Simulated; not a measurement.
Run report: Si, single-point calculation

The run: single-point calculation of Si (P1, 4 atoms in the cell). Method and program: DFT PBE, scalar-relativistic, plane waves, PAW, no spin polarisation.

The structure derives from a Materials Project entry. It belongs to a series of runs on one base structure; here: all atoms moved at random, sigma 0.05 A a component, cell strained at random, sigma 0.01. Figures and captions count atoms from 1; the log counts them from 0 in places.

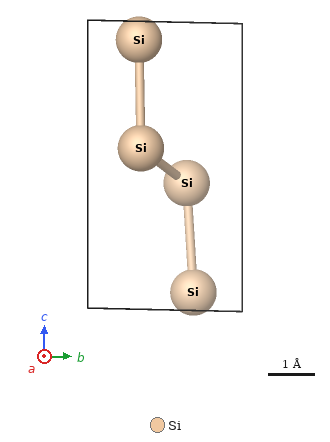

*The structure (ball-and-stick view of the cell of the calculation, along the a axis).*

Near neighbours in the crystal (not all of them lie inside the picture): Si has 4 Si at 2.29 to 2.47 Å.

**Summary**

- outcome: converged
- space group (tolerance 0.01 Å): P1 (1)
- electrons treated: 16
- free energy: −2543.0217 eV
- Fermi energy: 6.573 eV
- gap on the k-point mesh: none (metallic)
- pressure: 0.52 GPa
- largest force (length of the vector): 1.583 eV/Å
- hardware: 2 threads of AMD EPYC (Zen 3), 32 GiB of memory available, shared host
- wall time: 3 s (CPU time 5.7 s)
- peak memory: 0.44 GiB

**Input**
```yaml
crystal:
  lattice:
    - [3.8293350274, 0.0113403555, 0.0635040117]
    - [-1.9048464778, 3.3712767462, -0.0693172943]
    - [0.1049532647, -0.07168873, 6.3059118075]
  atoms:
    - { symbol: Si, position: [0.3415336417, 0.6843856251, 0.0627907024] }
    - { symbol: Si, position: [0.6687249444, 0.3438437978, 0.5592745385] }
    - { symbol: Si, position: [0.3218721758, 0.640552828, 0.4418449742] }
    - { symbol: Si, position: [0.6678692381, 0.3312177491, 0.9360897848] }
basis:
  ecutwfc: 420
kpoints:
  mp_grid: { grid: [6, 6, 4] }
hamiltonian:
  xc: pbe
scf:
  occupations: { method: gaussian, width: 0.05 }
output:
  forces: true
  stress: true
  eigenvalues: true
```

Launched with:
```bash
dft run input.yaml --threads 2 --pin off --max-ram 5120MiB --backend cpu --events-out ev --progress --plain --runs-dir out
```

**What the program printed**
```
Engine: dft, x86_64-unknown-linux-gnu
Pseudopotentials: kind: paw
Pseudopotential: Si, paw, valence charge 4, recommended cutoff 420 eV (normal), Si.paw
Functional definition: PBE
  parameter kappa = 0.804
  parameter beta = 0.06672455060314922
  exchange = pbe_x(kappa = kappa, mu = beta*pi^2/3)
  correlation = pbe_c(beta = beta)
Crystal: 4 atoms, lattice volume = 81.511 Å³
Basis set: ecut = 420 eV, 1605 PW (Γ), exchange–correlation on 54×54×90 points (8 copies of the dense FFT grid, shifted against one another)
Bands: 12, of which v1, the nominal top of the filled ones, is band 8 counted from 1 (7 counted from 0)
Symmetry: 1 space group operations
Space group: P1 (ITA 1), of the structure as read, at distance tolerance 4.3e-5 Å
k-points: 76 of 144 (time reversal used)
Non-local potential: Si, projectors of the file, l = 0: 2, l = 1: 2, l = 2: 2
PAW form: soft (Blöchl's): semilocal exchange-correlation on the pseudo side does not see the compensation charge
PAW one-centre angular grid: Si, 110 points (default); XC on 64 Gauss nodes
Initial density: superposition of atomic densities (neutral atoms: chi_scale 0, normalization atom), corrected by the library's trained network
Initial wavefunctions: pseudopotential atomic-orbital guess
Functional: x = pbe(κ = 0.804, μ = 0.2195149727645171), c = pbe(β = 0.06672455060314922)
SCF iter   1: F=—  HF=-2543.020854 eV  |F-HF|=—  |Δ(HF+E_count)|=         —  Δρ=1.19e-3  dr2=1.14e-3  ethr=1.77e-3  ⟨swp⟩=6.3  Hψ=6710  notcnv=0
preconditioner: auto → Kerker (q_TF=auto, 2.080 Å⁻¹)  [metal: Δε(μ)=0.019 eV  Ē_g=7.802 eV  σ=0.050 eV  W_gap=0.21  n_scr=10 (ndim 8)  ℏωp=16.5 eV  f_vac=0.000  D(μ)=0.37/eV (n_scr^D=0)]
SCF iter   2: F=—  HF=-2543.021550 eV  |F-HF|=—  |Δ(HF+E_count)|=   6.96e-4  Δρ=6.96e-4  dr2=4.36e-4  ethr=7.14e-6  ⟨swp⟩=2.1  Hψ=2046  notcnv=0
SCF iter   3: F=—  HF=-2543.021720 eV  |F-HF|=—  |Δ(HF+E_count)|=   1.70e-4  Δρ=1.04e-4  dr2=1.87e-5  ethr=2.73e-6  ⟨swp⟩=2.1  Hψ=1466  notcnv=0
SCF iter   4: F=—  HF=-2543.021718 eV  |F-HF|=—  |Δ(HF+E_count)|=   2.17e-6  Δρ=5.14e-5  dr2=5.59e-6  ethr=1.17e-7  ⟨swp⟩=2.5  Hψ=1459  notcnv=0
SCF iter   5: F=—  HF=-2543.021720 eV  |F-HF|=—  |Δ(HF+E_count)|=   2.26e-6  Δρ=1.62e-5  dr2=2.47e-7  ethr=3.50e-8  ⟨swp⟩=2.2  Hψ=1448  notcnv=0
SCF iter   6: F=-2543.021720 eV  HF=-2543.021720 eV  |F-HF|=4.50e-9  |Δ(HF+E_count)|=   4.79e-9  Δρ=3.97e-6  dr2=1.87e-8  ethr=6.25e-10  ⟨swp⟩=5.3  Hψ=4548  notcnv=0
SCF 1 converged in 6 iterations: F = -2543.021720 eV  dr2 = 1.87e-8
  greatest PAW one-centre occupation: 0.634 electrons in one spin orbital (limit 2), on the Si atom at site 1 (counted from 0), in its partial waves of l = 0
SCF converged after 6 iterations
Free energy (F): -2543.021720 eV
Harris-Foulkes:  -2543.021720 eV  (|F-HF|=4.50e-9)
Internal energy: -2543.021250 eV  (E = F + TS)
E sigma→0 (E₀):  -2543.021485 eV
Entropy (-TS):   -0.000470 eV (-0.118 meV/atom)
Fermi energy:    6.572717 eV
--- Per-component energies (eV) ---
  E_band       = 16.560489
  E_kinetic    = 160.638561
  E_local      = -113.070653  (includes V_loc(G=0)·N_el)
  E_nonlocal   = 103.571878
  E_hartree    = 30.865541
  E_xc         = -220.333176
  E_vxc        = -186.430652  (∫ρ·V_xc dr)
  E_paw        = -2051.097217  (= ΣΔE_a)
  E_vpaw       = -9.879329  (= ΣTr[D̂ρ^β])
  E_aug_tail   = 0.000025  (compensation charges beyond the density's cutoff)
  E_ewald      = -453.596208
  E_smearing   = -0.000470  (= −TS)
  E_closure    = -0.000000  (closes the sum)
  Σ components = -2543.021720   (vs F -2543.021720, Δ=0.00e0)
--- Forces (eV/Å), atoms counted from 1 ---
  atom   1  Si    -0.10759443    -0.63382696     0.08649569
  atom   2  Si     0.10453074    -1.39854946     0.45079125
  atom   3  Si    -0.10049746     1.46090444    -0.60148771
  atom   4  Si     0.10356171     0.57146827     0.06420117
  max |Σ_I F_I| component: 3.71e-6 eV/Å
--- Stress (GPa, compression-positive) ---
        2.807520      -0.435988      -1.553750
       -0.435988      -1.997522      -0.745914
       -1.553750      -0.745914       0.753925
  P = ⅓ Tr σ = 0.5213 GPa (5.213 kbar)
--- Band table (eV; the first three rows and the last of 76) ---
  k-point 0: bands = ["-5.8221", "-3.5295", "-0.7621", "4.5628", "4.7581", "5.8558", "6.2523", "6.5832", "7.0714", "8.0468", "8.4040", "8.7874"]
  k-point 1: bands = ["-5.6212", "-4.1423", "0.2313", "4.4751", "4.6933", "4.9095", "5.9349", "6.0347", "7.2745", "8.3142", "8.7064", "8.7522"]
  k-point 2: bands = ["-5.1139", "-4.9382", "2.1899", "2.2411", "4.8789", "5.2129", "5.5504", "5.5974", "7.7562", "8.0085", "8.7335", "9.1829"]
  k-point 75: bands = ["-2.9630", "-2.8214", "-1.2426", "-0.7783", "3.6472", "3.7141", "3.9404", "4.3186", "7.0548", "7.1373", "7.7219", "8.3114"]
```

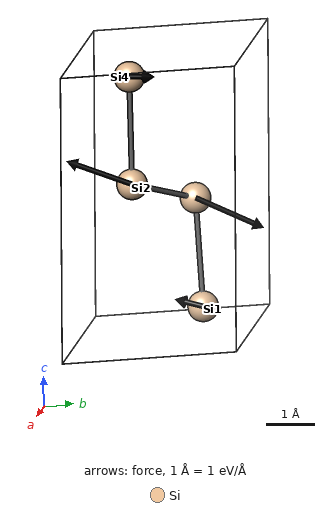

*Forces on the atoms as black arrows (ball-and-stick view of the cell of the calculation, seen slightly off an axis; atoms are numbered from 1 in the order of the input).*

The largest act on Si3 (1.58 eV/Å); Si2 (1.47 eV/Å); Si1 (0.65 eV/Å); Si4 (0.58 eV/Å). The geometry is not a stationary point of this energy.
